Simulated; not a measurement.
# ZrC: stress in a strained cell

Aim: deform ZrC (equal xy, yz and zx engineering shear strains of -1 %) and compute stress, forces and field gradients with LAPW, PAW and all-electron datasets made for the crystal.

Method: DFT PBE, scalar-relativistic.

### 1 The system as given

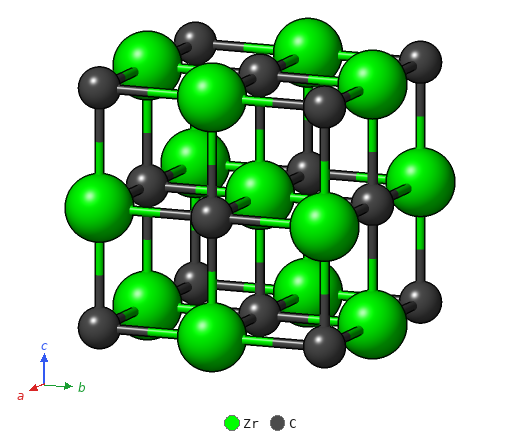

The starting structure, seen slightly off an axis (zirconium green, carbon dark grey). Atoms on the faces are drawn again on the opposite ones. The cell drawn here is the conventional one.

Coordinates:

```cif
data_structure
_symmetry_space_group_name_H-M 'Fm-3m'
_symmetry_Int_Tables_number 225
_cell_length_a 4.7004
_cell_length_b 4.7004
_cell_length_c 4.7004
_cell_angle_alpha 90.000
_cell_angle_beta 90.000
_cell_angle_gamma 90.000
_cell_volume 103.85
loop_
_atom_site_label
_atom_site_type_symbol
_atom_site_symmetry_multiplicity
_atom_site_Wyckoff_symbol
_atom_site_fract_x
_atom_site_fract_y
_atom_site_fract_z
_atom_site_occupancy
Zr1 Zr 4 b 0.50000 0.00000 0.00000 1
C1 C 4 a 0.00000 0.00000 0.00000 1
```

The file gives the conventional cell by its symmetry; the runs use the cell typed in the input.

Atoms are numbered in the order of the input: Zr1, C2.

### 2 The deformed structure

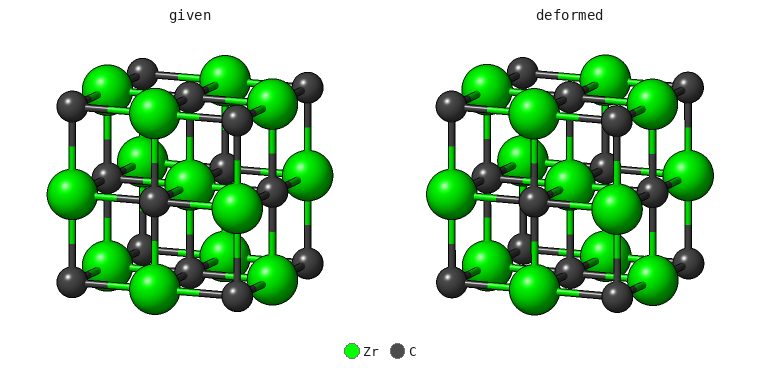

Given and deformed, at one scale.

Space group Fm-3m before, R-3m after.

### 3 All-electron LAPW

input.yaml reads:

```yaml
crystal:
  lattice:
    - [-0.0235021, 2.33845895, 2.33845895]
    - [2.33845895, -0.0235021, 2.33845895]
    - [2.33845895, 2.33845895, -0.0235021]
  atoms:
    - { symbol: Zr, position: [0.5, 0.5, 0.5] }
    - { symbol: C, position: [0.0, 0.0, 0.0] }
kpoints:
  mp_grid: { grid: [15, 15, 15] }
  band_path:
    path:
      - [0.0, 0.0, 0.0]
      - [0.5, 0.5, 0.5]
      - [0.2525443832, 0.5, 0.7474556168]
      - [-0.2525443832, 0.2525443832, 0.5]
      - [0.0, 0.0, 0.5]
      - [0.0, 0.0, 0.0]
      - [-0.3762721916, 0.0, 0.3762721916]
      - [0.0, 0.3762721916, 0.6237278084]
      - [0.0, 0.5, 0.5]
    npoints: 5
scf:
  occupations: { method: fermi_dirac, width: 0.05 }
hamiltonian:
  xc: pbe
  pseudopotentials: { kind: all_electron, lapw: { basis_error: 0.00025 } }
output:
  forces: true
  stress: true
  eigenvalues: true
```

Command:

```
> dft run input.yaml --threads 1 --pin off --max-ram 3072MiB --backend cpu --events-out ev --progress --plain --runs-dir out
```

The log of the run, cut to the lines that bear on the results:

```text
LAPW: plane waves up to 8.854 Å⁻¹, error target 2.5e-4 eV per atom; small_component_spin mean_spin; C in spheres of 1.053 Å, 6 of its electrons in bands, Dirac shells []; Zr in spheres of 1.298 Å, 30 of its electrons in bands, Dirac shells []
[...]
Pseudopotentials: kind: all_electron
Pseudopotential: Zr, LAPW, valence charge 30, Koelling and Harmon's equation, gaussian nucleus
Pseudopotential: C, LAPW, valence charge 6, Koelling and Harmon's equation, gaussian nucleus
Functional definition: PBE
[...]
Crystal: 2 atoms, lattice volume = 25.961 Å³
Basis set: ecut = 298.6932049712197 eV, 313 PW (Γ), exchange–correlation at level 2
Bands: 22, of which v1, the nominal top of the filled ones, is band 18 counted from 1 (17 counted from 0)
Symmetry: 12 space group operations
Space group: R-3m (ITA 166), of the structure as read, at distance tolerance 3.0e-5 Å
k-points: 344 of 3375
[...]
SCF iter   1: F=—  HF=-98967.560591 eV  |F-HF|=—  |Δ(HF+E_count)|=         —  Δρ=1.22e-1  dr2=5.53e0  ethr=1.54e-2  ⟨swp⟩=2.0  Hψ=49664  notcnv=0
[...]
the basis was enlarged: its passes take 366.3 KiB over the memory plan, 1 of 1 planned eigensolver slots
[...]
SCF iter  10: F=-98965.690654 eV  HF=-98965.690654 eV  |F-HF|=3.35e-10  |Δ(HF+E_count)|=   4.39e-8  Δρ=3.32e-6  dr2=2.80e-9  ethr=5.21e-10  ⟨swp⟩=2.0  Hψ=23423  notcnv=0
[...]
NSCF: frozen V_eff on 41 k-points
SCF converged after 10 iterations
Free energy (F): -98965.690654 eV
[...]
E sigma→0 (E₀):  -98965.689368 eV
Entropy (-TS):   -0.002573 eV (-1.287 meV/atom)
Fermi energy:    16.511536 eV
[...]
--- Forces (eV/Å), atoms counted from 1 ---
  atom   1  Zr     0.00000000     0.00000000    -0.00000000
  atom   2  C      0.00000000     0.00000000     0.00000000
[...]
--- Stress (GPa, compression-positive) ---
        1.254620       1.520088       1.520088
        1.520088       1.254620       1.520088
        1.520088       1.520088       1.254620
  P = ⅓ Tr σ = 1.2546 GPa (12.546 kbar)
--- Band table (eV; the first three rows and the last of 344) ---
  k-point 0: bands = ["-381.4113", "-294.2929", "-294.2922", "-294.2922", "-248.0776", "-151.4588", "-151.4583", "-151.4583", "-151.4460", "-151.4460", "-31.5786", "-9.2972", "-9.2972", "-9.2813", "5.2103", "17.4235", "17.4235", "17.5147", "17.5471", "17.5471", "17.7400", "19.3336"]
[...]
```

Wall time 61 s (1 thread of Intel Xeon Platinum 8488C (Sapphire Rapids), shared host); peak memory 0.93 GiB.

In short: pressure 1.25 GPa; no gap.

### 4 PAW with frozen cores

input.yaml reads:

```yaml
crystal:
  lattice:
    - [-0.0235021, 2.33845895, 2.33845895]
    - [2.33845895, -0.0235021, 2.33845895]
    - [2.33845895, 2.33845895, -0.0235021]
  atoms:
    - { symbol: Zr, position: [0.5, 0.5, 0.5] }
    - { symbol: C, position: [0.0, 0.0, 0.0] }
kpoints:
  mp_grid: { grid: [15, 15, 15] }
scf:
  occupations: { method: fermi_dirac, width: 0.05 }
hamiltonian:
  xc: pbe
  pseudopotentials: { kind: paw }
output:
  forces: true
  stress: true
  eigenvalues: true
  efg: { contact_densities: true }
```

Command:

```
> dft run input.yaml --threads 1 --pin off --max-ram 3072MiB --backend cpu --events-out ev --progress --plain --runs-dir out
```

The log of the run, cut to the lines that bear on the results:

```text
Zr: output.efg is read without spin–orbit coupling, which moves field gradients at and beside such atoms by some per cent and up to a factor of two; PAW files take it under magnetization.noncollinear and magnetization.spin_orbit
[...]
Pseudopotentials: kind: paw
Pseudopotential: Zr, paw, valence charge 12, recommended cutoff 420 eV (normal)
Pseudopotential: C, paw, valence charge 4, recommended cutoff 420 eV (normal)
[... 1 set-up line as earlier in the session ...]
[...]
Crystal: 2 atoms, lattice volume = 25.961 Å³
Basis set: ecut = 420 eV, 531 PW (Γ), exchange–correlation on 48×48×48 points (8 copies of the dense FFT grid, shifted against one another)
Bands: 12, of which v1, the nominal top of the filled ones, is band 8 counted from 1 (7 counted from 0)
[... 2 set-up lines as earlier in the session ...]
k-points: 344 of 3375
[...]
Fermi energy:    14.859260 eV
[...]
--- Forces (eV/Å), atoms counted from 1 ---
  atom   1  Zr    -0.00000000    -0.00000000     0.00000000
  atom   2  C      0.00000000     0.00000000     0.00000000
[...]
--- Stress (GPa, compression-positive) ---
        1.191961       1.520769       1.520769
        1.520769       1.191961       1.520769
        1.520769       1.520769       1.191961
  P = ⅓ Tr σ = 1.1920 GPa (11.920 kbar)
--- PAW observables at the nuclei: V_zz in 10²¹ V/m², potentials from the cell's mean, atoms counted from 1 ---
  atom   1  Zr V_zz =    +0.153092   η = 0.0000   by run symmetry: allowed
            electrostatic potential = -5929.903604 V   contact ρ = 490519.884899 e/Å³
  atom   2  C  V_zz =    +0.035752   η = 0.0000   by run symmetry: allowed
            electrostatic potential = -423.616793 V   contact ρ = 869.779519 e/Å³
--- Band table (eV; the first three rows and the last of 344) ---
  k-point 0: bands = ["-33.2317", "-10.9495", "-10.9495", "-10.9336", "3.5573", "15.7708", "15.7708", "15.8620", "15.8952", "15.8952", "16.0881", "17.6822"]
[...]
```

Wall time 5.7 s (1 thread of Intel Xeon Platinum 8488C (Sapphire Rapids), shared host); peak memory 0.45 GiB.

Result: pressure 1.19 GPa; no gap; Vzz Zr1 0.15 (η = 0.00), C2 0.04 (η = 0.00) (10²¹ V/m²).

### 5 Datasets made for this crystal

Changes to input.yaml since step 4:

```diff
@@ -14,3 +14,3 @@
   xc: pbe
-  pseudopotentials: { kind: paw }
+  pseudopotentials: { kind: all_electron, datasets: crystal }
 output:
```

Command:

```
> dft run input.yaml --threads 1 --pin off --max-ram 3072MiB --backend cpu --events-out ev --progress --plain --runs-dir out
```

The log of the run, cut to the lines that bear on the results:

```text
[...]
Zr: output.efg is read without spin–orbit coupling, which moves field gradients at and beside such atoms by some per cent and up to a factor of two; PAW files take it under magnetization.noncollinear and magnetization.spin_orbit
[...]
[... 1 set-up line as earlier in the session ...]
Pseudopotential: Zr, paw, valence charge 12, recommended cutoff 280 eV (normal), Koelling and Harmon's equation, gaussian nucleus
Pseudopotential: C, paw, valence charge 4, recommended cutoff 280 eV (normal), Koelling and Harmon's equation, gaussian nucleus
[... 1 set-up line as earlier in the session ...]
[...]
Crystal: 2 atoms, lattice volume = 25.961 Å³
Basis set: ecut = 280 eV, 283 PW (Γ), exchange–correlation on 40×40×40 points (8 copies of the dense FFT grid, shifted against one another)
Bands: 12, of which v1, the nominal top of the filled ones, is band 8 counted from 1 (7 counted from 0)
[... 1 set-up line as earlier in the session ...]
[...]
--- Forces (eV/Å), atoms counted from 1 ---
  atom   1  Zr     0.00000000     0.00000000    -0.00000000
  atom   2  C      0.00000000     0.00000000     0.00000000
[...]
--- Stress (GPa, compression-positive) ---
        1.255836       1.520098       1.520098
        1.520098       1.255836       1.520098
        1.520098       1.520098       1.255836
  P = ⅓ Tr σ = 1.2558 GPa (12.558 kbar)
--- PAW observables at the nuclei: V_zz in 10²¹ V/m², potentials from the cell's mean, atoms counted from 1 ---
  atom   1  Zr V_zz =    +0.155516   η = 0.0000   by run symmetry: allowed
            electrostatic potential = -5929.862867 V   contact ρ = 490586.726870 e/Å³
  atom   2  C  V_zz =    +0.037813   η = 0.0000   by run symmetry: allowed
            electrostatic potential = -423.654558 V   contact ρ = 869.927428 e/Å³
--- Band table (eV; the first three rows and the last of 344) ---
  k-point 0: bands = ["-31.5787", "-9.2972", "-9.2972", "-9.2813", "5.2103", "17.4235", "17.4235", "17.5147", "17.5471", "17.5471"]
[...]
```

Run time: 21 s. Hardware: 1 thread of Intel Xeon Platinum 8488C (Sapphire Rapids), shared host; peak memory 0.69 GiB.

Read from it: pressure 1.26 GPa; no gap; Vzz Zr1 0.16 (η = 0.00), C2 0.04 (η = 0.00) (10²¹ V/m²).

### 6 Side by side

Stress (GPa, compression positive):

```
          method    xx    yy    zz    yz    xz    xy
            LAPW  1.25  1.25  1.25  1.52  1.52  1.52
             PAW  1.19  1.19  1.19  1.52  1.52  1.52
crystal datasets  1.26  1.26  1.26  1.52  1.52  1.52
```

```
          method  pressure (GPa)  Vzz Zr1 (10²¹ V/m²)  Vzz C2 (10²¹ V/m²)  SCF cycles, all passes
            LAPW            1.25                    –                   –                      10
             PAW            1.19                 0.15                0.04                       6
crystal datasets            1.26                 0.16                0.04                       8
```

### 7 Outcome

```
                                 quantity                                           value
                                 pressure  LAPW 1.25, PAW 1.19, crystal datasets 1.26 GPa
largest shear or deviatoric stress (LAPW)                                        1.52 GPa
```

The largest part of the stress beyond the pressure is 1.52 GPa in size; the atoms are carried along and not relaxed. No run of the undeformed cell stands beside it, so the pressure holds what the given cell had before the change. PAW: stress within 0.06 GPa of LAPW. Crystal datasets: stress within 0.01 GPa of LAPW.
